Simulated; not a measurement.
## Electronic structure of Te2Mo in real space

```
Te Mo
1.0
     3.49649    0.00000    0.00000
     0.00000    0.00000  -13.70320
    -1.74824    3.02805    0.00000
Te Mo
4 2
Direct
  0.29020 0.38263 0.66667
  0.70980 0.88263 0.33333
  0.29020 0.11737 0.66667
  0.70980 0.61737 0.33333
  0.37599 0.75000 0.66667
  0.62401 0.25000 0.33333
```

Space group P2₁/m; a point of a scan over the structure, not its minimum; computed without spin polarisation; PAW files of the earlier set (soft_1).

Theory: DFT PBE+D3(BJ), scalar-relativistic, plane waves, PAW.

In a PAW calculation such maps are meaningful between the atoms, not at the nuclei.

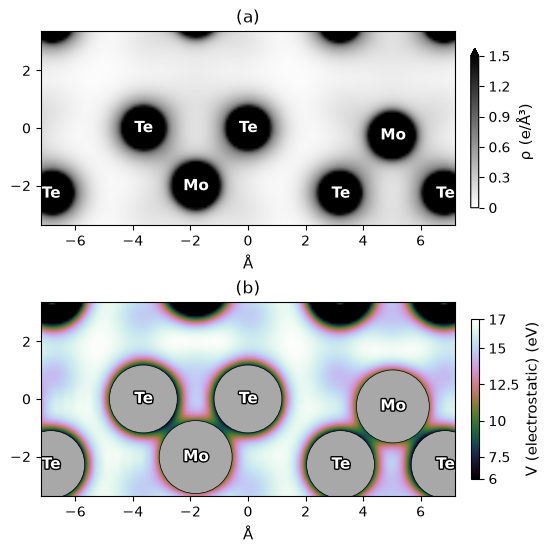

Figure 1. (a) valence electron density; (b) electrostatic potential (local pseudopotential plus Hartree) felt by an electron on the (101) plane of the conventional cell. Grey discs cover the atomic cores in the potential map.

Question: What does the map show?

Answer:
- The plane passes through Te and Mo nuclei.
- Te–Mo (2.72 Å): ρ is about 0.45 e/Å³ halfway.
- Between the atoms the lowest density in this plane is 0.02 e/Å³.
- Outside the cores the potential energy rises away from the atoms and is highest about 2.5 Å from the nearest atoms; its zero is arbitrary.

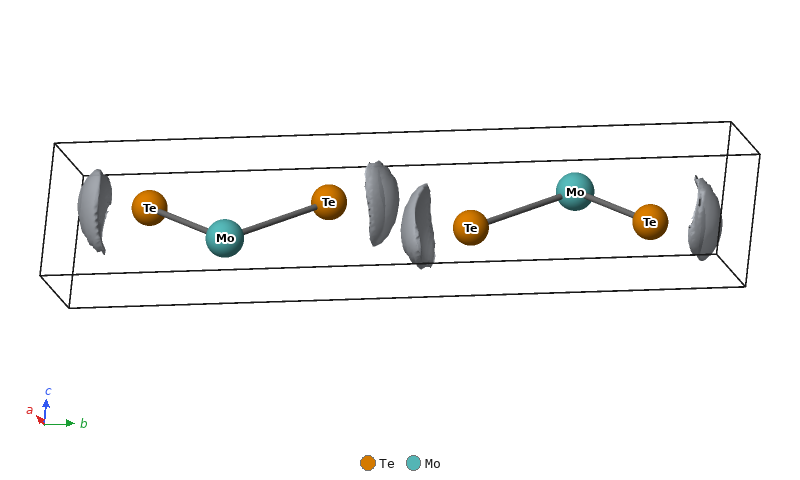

Figure 2. Isosurface of the ELF at 0.7 (grey), seen at an oblique angle. Core shells and regions of very low density are left out. Sticks mark near contacts.

Question: Identify the bonds, lone pairs and shells in this picture.

Answer: At this value the surface marks out four lobes on Te, pointing away from the bonds (lone pairs), counted in one cell of 6 atoms. Any copies at cell faces, edges or corners count once.


Te–Mo (2.72 Å): the ELF is about 0.55 at the midpoint.

Question: Does the calculation give a band gap?

Answer: It is gapped, with a Kohn–Sham gap of 0.67 eV on the k-point mesh, an upper bound to the gap of this method.

Time and hardware: the PBE+D3(BJ) single point behind this (6 atoms in its input) took 20 s of wall time on 2 threads of Arm Neoverse V2, with a peak memory of 0.7 GiB. The command was `dft run input.yaml --threads 2 --pin off --max-ram 4096MiB --backend cpu --events-out ev --progress --plain --runs-dir out`. The host was shared, and the program was a development build.
